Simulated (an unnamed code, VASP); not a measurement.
**BeS in two plane-wave programs**

One calculation is typed for both programs; each brings its own data sets and cutoff. How far apart do they land? The cell is a member of a volume series, scaled by 0.985 from a relaxed one, so a pressure remains.

Main program and level: unnamed code; plane waves, with VASP 6.6.1 beside it; single point at LDA.

## (1) The starting structure

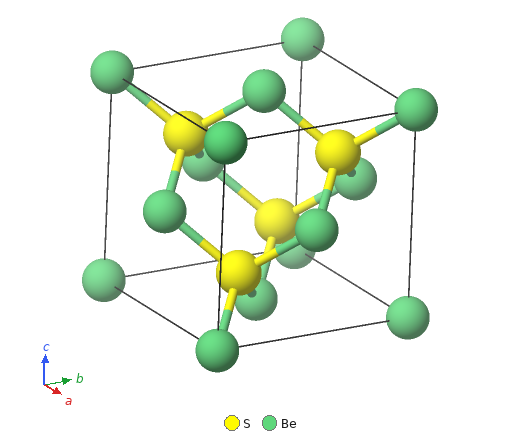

The starting structure, seen slightly off an axis (sulfur yellow, beryllium green). This picture shows the conventional cell, with its axes. Bonds to atoms that aren't drawn are left out. Some periodic images of atoms are drawn too.

## (2) VASP: single point, LDA

A single point gives forces, pressure and levels at one fixed geometry, so differences don't come from the geometry; what else differs is listed under the comparison.

Lines of VASP's logs that name or quote its potential files are left out.

The input asks for a relaxation, which ended at its first step since no free force or stress exceeded the threshold; so it serves as a single point.

Input file INCAR:

```
SYSTEM = BeS
PREC = Accurate
ENCUT = 500
EDIFF = 1E-06
NELM = 100
ISMEAR = 0
SIGMA = 0.03
LREAL = .FALSE.
ALGO = Normal
GGA = CA
NBANDS = 10
LORBIT = 11
LWAVE = .FALSE.
LCHARG = .FALSE.
KPAR = 4
IBRION = 2
NSW = 30
ISIF = 4
EDIFFG = -0.01
```

Input file POSCAR:

```
BeS
1.0
    0.0000000000      2.3862734438      2.3862734438
    2.3862734438      0.0000000000      2.3862734438
    2.3862734438      2.3862734438      0.0000000000
S Be
1 1
Direct
    0.2500000000      0.2500000000      0.2500000000
    0.0000000000      0.0000000000      0.0000000000
```

Input file KPOINTS:

```
Automatic mesh
0
Gamma
8 8 8
0 0 0
```

The projector-augmented-wave data sets are S and Be (LDA family, release 64).

Started as:

```console
mpirun -np 4 vasp_std
```

Numbers of over 12 decimals in the logs are rounded to 6 here.

The program printed:

```text
[banner, memory and clock lines left out]
running    4 mpi-ranks, on    1 nodes
 distrk:  each k-point on    1 cores,    4 groups
 distr:  one band on    1 cores,    1 groups

 POSCAR found type information on POSCAR S Be
 POSCAR found :  2 types and       2 ions
 LDA part: xc-table for (Slater(with rela. corr.)+CA(PZ))
 , standard interpolation
 POSCAR, INCAR and KPOINTS ok, starting setup
 FFT: planning ... GRIDC
 FFT: planning ... GRID_SOFT
 FFT: planning ... GRID
 WAVECAR not read
 entering main loop
       N       E                     dE             d eps       ncg     rms          rms(c)
DAV:   1     0.167459734807E+02    0.16746E+02   -0.38214E+03   580   0.669E+02
DAV:   2    -0.105494954293E+02   -0.27295E+02   -0.26779E+02   798   0.112E+02
DAV:   3    -0.114096346433E+02   -0.86014E+00   -0.85930E+00   738   0.213E+01
DAV:   4    -0.114139115542E+02   -0.42769E-02   -0.42764E-02   724   0.169E+00
DAV:   5    -0.114139400211E+02   -0.28467E-04   -0.28467E-04   732   0.132E-01    0.612E+00
DAV:   6    -0.112170227909E+02    0.19692E+00   -0.14075E-01   646   0.186E+00    0.401E+00
DAV:   7    -0.111402483019E+02    0.76774E-01   -0.17596E-01   650   0.212E+00    0.799E-01
DAV:   8    -0.111399880409E+02    0.26026E-03   -0.70448E-03   670   0.516E-01    0.184E-01
DAV:   9    -0.111399475017E+02    0.40539E-04   -0.25246E-04   720   0.109E-01    0.728E-02
DAV:  10    -0.111399448469E+02    0.26548E-05   -0.19407E-05   676   0.230E-02    0.121E-02
DAV:  11    -0.111399462615E+02   -0.14146E-05   -0.15012E-06   626   0.903E-03    0.779E-03
DAV:  12    -0.111399462530E+02    0.85166E-08   -0.36017E-08   340   0.129E-03
   1 F= -.11139946E+02 E0= -.11139946E+02  d E =-.111399E+02
 curvature:   0.00 expect dE= 0.000E+00 dE for cont linesearch  0.000E+00
 trial: gam= 0.00000 g(F)=  0.122E-48 g(S)=  0.519E-33 ort = 0.000E+00 (trialstep = 0.100E+01)
 search vector abs. value=  0.100E-09
 reached required accuracy - stopping structural energy minimisation
```

From OUTCAR (step 2):

```text
ion  position               nearest neighbor table
   1  0.250  0.250  0.250-   2 2.07   2 2.07   2 2.07   2 2.07
   2  0.000  0.000  0.000-   1 2.07   1 2.07   1 2.07   1 2.07

  LATTYP: Found a face centered cubic cell.
 ALAT       =     4.7725468876

 Subroutine GETGRP returns: Found 24 space group operations
 (whereof 24 operations were pure point group operations)

The static configuration has the point symmetry T_d .

 Found     29 irreducible k-points:

   k-points           NKPTS =     29   k-points in BZ     NKDIM =     29   number of bands    NBANDS=     10

   dimension x,y,z NGX =    28 NGY =   28 NGZ =   28
   dimension x,y,z NGXF=    56 NGYF=   56 NGZF=   56

   ENCUT  =  500.0 eV  36.75 Ry    6.06 a.u.   6.15  6.15  6.15*2*pi/ulx,y,z

   NELECT =       8.0000    total number of electrons

 k-points in reciprocal lattice and weights: Automatic mesh
   0.00000000  0.00000000  0.00000000       0.002
   0.12500000  0.00000000  0.00000000       0.016
   0.25000000  0.00000000  0.00000000       0.016
   0.37500000  0.00000000  0.00000000       0.016
   0.50000000  0.00000000  0.00000000       0.008
   0.12500000  0.12500000  0.00000000       0.012
   0.25000000  0.12500000  0.00000000       0.047
   0.37500000  0.12500000  0.00000000       0.047
   0.50000000  0.12500000  0.00000000       0.047
[...]
-0.37500000  0.50000000  0.12500000       0.023
  -0.25000000  0.50000000  0.25000000       0.012

 average (electrostatic) potential at core
       1 -86.3133       2 -31.2344

 E-fermi :   4.7527

 k-point     1 :       0.0000    0.0000    0.0000
  band No.  band energies     occupation
      1      -9.4467      2.00000
      2       4.5424      2.00000
      3       4.5424      2.00000
      4       4.5424      2.00000
      5      10.0619      0.00000
      6      10.0619      0.00000
      7      10.0619      0.00000
      8      10.6328      0.00000
      9      17.4522      0.00000
    ...

 k-point     2 :       0.1250    0.0000    0.0000
  band No.  band energies     occupation
      1      -9.2566      2.00000
      2       3.2651      2.00000
      3       4.3228      2.00000
      4       4.3228      2.00000
      5      10.0889      0.00000
      6      10.4440      0.00000
      7      10.4440      0.00000
      8      11.9017      0.00000
      9      16.6902      0.00000
    ...

 k-point     3 :       0.2500    0.0000    0.0000
  band No.  band energies     occupation
      1      -8.7285      2.00000
      2       1.0386      2.00000
      3       3.8925      2.00000
      4       3.8925      2.00000
      5      10.0991      0.00000
      6      11.0115      0.00000
      7      11.0115      0.00000
      8      14.0052      0.00000
      9      16.4307      0.00000
    ...

  Total        0.2700174      0.2700174      0.2700174      0.0000000     -0.0000000     -0.0000000
  in kB       15.9188495     15.9188495     15.9188495      0.0000000     -0.0000000     -0.0000000
  external PRESSURE =      15.9188495 kB  Pullay stress =       0.0000000 kB

  energy-cutoff  :      500.00
  volume of cell :       27.18
      direct lattice vectors                 reciprocal lattice vectors
     0.000000000  2.386273444  2.386273444    -0.209531729  0.209531729  0.209531729
     2.386273444  0.000000000  2.386273444     0.209531729 -0.209531729  0.209531729
     2.386273444  2.386273444  0.000000000     0.209531729  0.209531729 -0.209531729

 POSITION                                       TOTAL-FORCE (eV/Angst)
 -----------------------------------------------------------------------------------
      1.19314      1.19314      1.19314        -0.000000     -0.000000     -0.000000
      0.00000      0.00000      0.00000         0.000000      0.000000      0.000000
 -----------------------------------------------------------------------------------
    total drift:                               -0.000000     -0.000000     -0.000000

  FREE ENERGIE OF THE ION-ELECTRON SYSTEM (eV)
  ---------------------------------------------------
  free  energy   TOTEN  =       -11.1399462530 eV

  energy  without entropy=      -11.1399462530  energy(sigma->0) =      -11.13994625

 reached required accuracy - stopping structural energy minimisation

 total charge
# of ion       s       p       d       tot
------------------------------------------
    1        1.304   2.544   0.000   3.848
    2        0.401   0.710   0.000   1.111
--------------------------------------------------
tot          1.705   3.254   0.000   4.959

[... 3 further parts left out ...]
```

CONTCAR:

```
BeS
   1.00000000000000
     0.0000000000000000    2.3862734437999999    2.3862734437999999
     2.3862734437999999    0.0000000000000000    2.3862734437999999
     2.3862734437999999    2.3862734437999999    0.0000000000000000
  S               Be
     1     1
Direct
     0.2500000000000000    0.2500000000000000    0.2500000000000000
     0.0000000000000000    0.0000000000000000    0.0000000000000000
```

The gap is read on the k-mesh alone, so it is an upper bound where the band edges lie off the mesh. The run keeps the 24 symmetry operations of its start, so it cannot find a distortion of lower symmetry.

## (3) the unnamed code: single point, LDA

The unnamed code runs on its default PAW (the set named soft_2) files.

The same cell, functional (in two slightly different forms), mesh and smearing now go to the unnamed code, which takes its cutoff from its data sets.

Input file input.yaml:

```yaml
crystal:
  lattice:
    - [0.0, 2.38627344, 2.38627344]
    - [2.38627344, 0.0, 2.38627344]
    - [2.38627344, 2.38627344, 0.0]
  atoms:
    - { symbol: S, position: [0.25, 0.25, 0.25] }
    - { symbol: Be, position: [0.0, 0.0, 0.0] }
hamiltonian:
  xc: lda
  pseudopotentials: { kind: paw }
kpoints:
  mp_grid: { grid: [8, 8, 8] }
scf:
  occupations: { method: gaussian, width: 0.03 }
  n_extra_bands: 4
output:
  forces: true
  stress: true
  eigenvalues: true
```

Started as:

```console
dft run input.yaml --threads 2 --pin off --max-ram 4608MiB --backend cpu --events-out ev --progress --plain --runs-dir out
```

The program printed:

```text
scf.n_extra_bands = 4 over 4 filled bands (N_el = 8.0): the run solves 8 bands
Engine: dft, aarch64-unknown-linux-gnu
Pseudopotentials: kind: paw
Pseudopotential: S, paw, valence charge 6, recommended cutoff 420 eV (normal), S.paw
Pseudopotential: Be, paw, valence charge 2, recommended cutoff 420 eV (normal), Be.paw
Functional definition: SPW92
  exchange = slater_x
  correlation = pw_c
Crystal: 2 atoms, lattice volume = 27.176 Å³
Basis set: ecut = 420 eV, 531 PW (Γ)
Bands: 8, of which v1, the nominal top of the filled ones, is band 4 counted from 1 (3 counted from 0)
Symmetry: 24 space group operations
Space group: F-43m (ITA 216), of the structure as read, at distance tolerance 3.0e-5 Å
k-points: 29 of 512 (time reversal used)
Non-local potential: S, projectors of the file, l = 0: 2, l = 1: 2, l = 2: 2
Non-local potential: Be, projectors of the file, l = 0: 2, l = 1: 2, l = 2: 1
PAW form: soft (Blöchl's): semilocal exchange-correlation on the pseudo side does not see the compensation charge
PAW frozen core: S, regenerated for the run's functional, and the local potential with it (the file was generated under x = pbe(κ = 0.804, μ = 0.219515), c = pbe(β = 0.066725))
PAW frozen core: Be, regenerated for the run's functional, and the local potential with it (the file was generated under x = pbe(κ = 0.804, μ = 0.219515), c = pbe(β = 0.066725))
PAW one-centre angular grid: S, 110 points (default); XC on 64 Gauss nodes
PAW one-centre angular grid: Be, 110 points (default); XC on 64 Gauss nodes
Initial density: superposition of atomic densities (neutral atoms: chi_scale 0, normalization atom), corrected by the library's trained network
Initial wavefunctions: pseudopotential atomic-orbital guess
Functional: x = slater, c = lda
SCF iter   1: F=—  HF=-960.017945 eV  |F-HF|=—  |Δ(HF+E_count)|=         —  Δρ=4.69e-3  dr2=3.63e-3  ethr=1.77e-3  ⟨swp⟩=5.5  Hψ=1937  notcnv=0
preconditioner: auto → none  [insulator: Δε(μ)=2.765 eV  Ē_g=12.935 eV  σ=0.030 eV  W_gap=1.00  n_scr=0 (ndim 8)  ℏωp=20.1 eV  f_vac=0.000  D(μ)=0.00/eV (n_scr^D=0)  ε∞_Penn≈3.4]
SCF iter   2: F=—  HF=-960.017098 eV  |F-HF|=—  |Δ(HF+E_count)|=   8.46e-4  Δρ=2.23e-3  dr2=7.60e-4  ethr=4.54e-5  ⟨swp⟩=1.1  Hψ=466  notcnv=0
SCF iter   3: F=—  HF=-960.016928 eV  |F-HF|=—  |Δ(HF+E_count)|=   1.70e-4  Δρ=3.37e-4  dr2=3.84e-5  ethr=9.50e-6  ⟨swp⟩=1.5  Hψ=258  notcnv=0
SCF iter   4: F=—  HF=-960.016915 eV  |F-HF|=—  |Δ(HF+E_count)|=   1.31e-5  Δρ=5.53e-5  dr2=5.43e-7  ethr=4.79e-7  ⟨swp⟩=2.3  Hψ=332  notcnv=0
iter 5 did not close the SCF: its close was put off for the readings that it lacked (scf_convergence_deferred on its scf_iter line)
SCF iter   5: F=-960.016915 eV  HF=-960.016915 eV  |F-HF|=8.96e-9  |Δ(HF+E_count)|=   3.33e-8  Δρ=1.03e-5  dr2=2.11e-8  ethr=6.79e-9  ⟨swp⟩=1.6  Hψ=253  notcnv=0
SCF iter   6: F=-960.016915 eV  HF=-960.016915 eV  |F-HF|=1.79e-9  |Δ(HF+E_count)|=  9.42e-10  Δρ=2.69e-6  dr2=2.51e-9  ethr=2.64e-10  ⟨swp⟩=2.4  Hψ=803  notcnv=0
SCF 1 converged in 6 iterations: F = -960.016915 eV  dr2 = 2.51e-9
  greatest PAW one-centre occupation: 0.839 electrons in one spin orbital (limit 2), on the S atom at site 0 (counted from 0), in its partial waves of l = 0
SCF converged after 6 iterations
Free energy (F): -960.016915 eV
Harris-Foulkes:  -960.016915 eV  (|F-HF|=1.79e-9)
Internal energy: -960.016915 eV  (E = F + TS)
E sigma→0 (E₀):  -960.016915 eV
Fermi energy:    7.128486 eV
--- Per-component energies (eV) ---
  E_band       = 3.145747
  E_kinetic    = 130.199054
  E_local      = -111.577375  (includes V_loc(G=0)·N_el)
  E_nonlocal   = 34.159222
  E_hartree    = 33.743931
  E_xc         = -116.930750
  E_vxc        = -109.955220  (∫ρ·V_xc dr)
  E_paw        = -624.092113  (= ΣΔE_a)
  E_vpaw       = -7.168048  (= ΣTr[D̂ρ^β])
  E_aug_tail   = 0.000001  (compensation charges beyond the density's cutoff)
  E_ewald      = -305.702370
  E_core_change = 0.183485  (= ΣΔE_core)
  E_smearing   = -0.000000  (= −TS)
  E_closure    = 0.000000  (closes the sum)
  Σ components = -960.016915   (vs F -960.016915, Δ=0.00e0)
--- Forces (eV/Å), atoms counted from 1 ---
  atom   1  S      0.00000000     0.00000000    -0.00000000
  atom   2  Be     0.00000000    -0.00000000     0.00000000
  max |Σ_I F_I| component: 3.84e-16 eV/Å
--- Stress (GPa, compression-positive) ---
        1.568171      -0.000000      -0.000000
        0.000000       1.568171       0.000000
       -0.000000       0.000000       1.568171
  P = ⅓ Tr σ = 1.5682 GPa (15.682 kbar)
--- Band table (eV; the first three rows and the last of 29) ---
  k-point 0: bands = ["-8.2688", "5.7335", "5.7335", "5.7335", "11.2249", "11.2249", "11.2249", "11.8046"]
  k-point 1: bands = ["-8.0790", "4.4555", "5.5141", "5.5141", "11.2539", "11.6049", "11.6049", "13.0696"]
  k-point 2: bands = ["-7.5520", "2.2293", "5.0840", "5.0840", "11.2630", "12.1687", "12.1687", "15.1736"]
  k-point 28: bands = ["-5.8456", "1.3013", "1.5419", "2.0859", "12.0701", "13.5901", "14.1583", "14.7621"]
```

Elapsed: 0.9 s, on 2 threads of Arm Neoverse N1, shared host; peak memory 0.25 GiB; 1.4 s of CPU time.

The run ends at a pressure of 1.57 GPa.

## (4) Comparison

Known differences besides the PAW data sets themselves: the two LDA forms differ slightly; the cutoff is 420 eV in the unnamed code and 500 eV in VASP; the unnamed code makes its cores anew for this functional, VASP keeps those of its LDA data sets. Total energies have different zeros and are not compared.

Compared:

```
              quantity  unnamed  VASP  difference
        pressure (GPa)    1.57   1.59       -0.02
gap on the k mesh (eV)   2.790  2.797      -0.007
```

The unnamed code's pressure holds a Pulay correction of 0.02 GPa; VASP's holds none.

## (5) Looking for the cause

An all-electron run, which needs no data sets, serves as referee.

```
                              run  difference in gap on the k mesh (eV)
                         as above                               -0.0067
The unnamed code's all-electron LAPW method                               -0.0056
```

The further unnamed-code run took 4.6 s on 2 threads of Arm Neoverse N1, shared host.

## (6) the unnamed code: single point, LDA

With cell and atoms fixed, the geometry can't cause a difference; cores, projectors, grids and the points listed under the comparison can. The cell compared in this pair holds 28.00 Å³, against 27.18 Å³ for the pair before.

The cell is a member of a volume series, scaled by 1.015 from a relaxed one, so a pressure remains.

input.yaml, the sections that differ from step 3:

```yaml
crystal:
  lattice:
    - [0.0, 2.4102577, 2.4102577]
    - [2.4102577, 0.0, 2.4102577]
    - [2.4102577, 2.4102577, 0.0]
  atoms:
    - { symbol: S, position: [0.25, 0.25, 0.25] }
    - { symbol: Be, position: [0.0, 0.0, 0.0] }
# hamiltonian, kpoints, scf, output: as in step 3
```

The program printed:

```text
[...]
Crystal: 2 atoms, lattice volume = 28.004 Å³
Basis set: ecut = 420 eV, 537 PW (Γ)
Bands: 8, of which v1, the nominal top of the filled ones, is band 4 counted from 1 (3 counted from 0)
Symmetry: 24 space group operations
[...]
k-points: 29 of 512 (time reversal used)
[...]
Free energy (F): -960.016910 eV
[...]
Internal energy: -960.016910 eV  (E = F + TS)
E sigma→0 (E₀):  -960.016910 eV
Fermi energy:    6.806040 eV
[...]
--- Stress (GPa, compression-positive) ---
       -1.497014      -0.000000      -0.000000
        0.000000      -1.497014       0.000000
       -0.000000       0.000000      -1.497014
  P = ⅓ Tr σ = -1.4970 GPa (-14.970 kbar)
--- Band table (eV; the first three rows and the last of 29) ---
[...]
[key lines of the parts left out:]
SCF converged after 6 iterations
```

The job ended after 0.96 s (2 threads; peak memory 0.25 GiB).

The run ends at a pressure of -1.50 GPa.

## (7) VASP: single point, LDA

The same cell, functional (in two slightly different forms), mesh and smearing now go to VASP, with its own data sets and cutoff.

The input asks for a relaxation, which ended at its first step since no free force or stress exceeded the threshold; so it serves as a single point.

INCAR is that of step 2.

Input file POSCAR:

```
BeS
1.0
    0.0000000000      2.4102576985      2.4102576985
    2.4102576985      0.0000000000      2.4102576985
    2.4102576985      2.4102576985      0.0000000000
S Be
1 1
Direct
    0.2500000000      0.2500000000      0.2500000000
    0.0000000000      0.0000000000      0.0000000000
```

KPOINTS is that of step 2.

Started as:

```console
mpirun -np 4 vasp_std
```

The program printed:

```text
[... set-up lines as in an earlier step ...]
 entering main loop
       N       E                     dE             d eps       ncg     rms          rms(c)
DAV:   1     0.170780223700E+02    0.17078E+02   -0.37595E+03   580   0.662E+02
DAV:   2    -0.104829063710E+02   -0.27561E+02   -0.25936E+02   806   0.110E+02
DAV:   3    -0.113876470528E+02   -0.90474E+00   -0.90350E+00   700   0.215E+01
DAV:   4    -0.113929506389E+02   -0.53036E-02   -0.53028E-02   776   0.190E+00
[...]
DAV:  10    -0.111403725764E+02    0.23087E-05   -0.23424E-05   692   0.241E-02    0.120E-02
DAV:  11    -0.111403739798E+02   -0.14033E-05   -0.19822E-06   626   0.977E-03    0.667E-03
DAV:  12    -0.111403739861E+02   -0.63703E-08   -0.38104E-08   346   0.147E-03
   1 F= -.11140374E+02 E0= -.11140374E+02  d E =-.111404E+02
[...]
reached required accuracy - stopping structural energy minimisation
```

From OUTCAR (step 7):

```text
  Total       -0.2575919     -0.2575919     -0.2575919      0.0000000     -0.0000000     -0.0000000
  in kB      -14.7374527    -14.7374527    -14.7374527      0.0000000     -0.0000000     -0.0000000
  external PRESSURE =     -14.7374527 kB  Pullay stress =       0.0000000 kB

 POSITION                                       TOTAL-FORCE (eV/Angst)
 -----------------------------------------------------------------------------------
      1.20513      1.20513      1.20513        -0.000000     -0.000000     -0.000000
      0.00000      0.00000      0.00000         0.000000      0.000000      0.000000
 -----------------------------------------------------------------------------------
    total drift:                                0.000000      0.000000      0.000000

  FREE ENERGIE OF THE ION-ELECTRON SYSTEM (eV)
  ---------------------------------------------------
  free  energy   TOTEN  =       -11.1403739861 eV

  energy  without entropy=      -11.1403739861  energy(sigma->0) =      -11.14037399

[... 2 parts as in an earlier step ...]

[... 2 further parts left out ...]
[key lines of the parts left out:]
E-fermi :   4.3803
```

## (8) Comparison

Both answers:

```
              quantity  unnamed  VASP  difference
        pressure (GPa)   -1.50  -1.47       -0.02
gap on the k mesh (eV)   2.858  2.865      -0.007
```

The unnamed code's pressure holds a Pulay correction of 0.01 GPa; VASP's holds none.

[end of part 1 of 2]

[Lines on the potential files, build, host, timing and source positions are cut from VASP's logs without a mark.]

[Logs are printed without paths, hosts, clocks, repeated set-up lines and the standing remarks that a program may print on its own settings, such as how far it seeks lower states.]

[Hosts, paths, dates, database ids (printed as entryN), source tags and the programs' standing remarks are cut or masked in the printed files.]
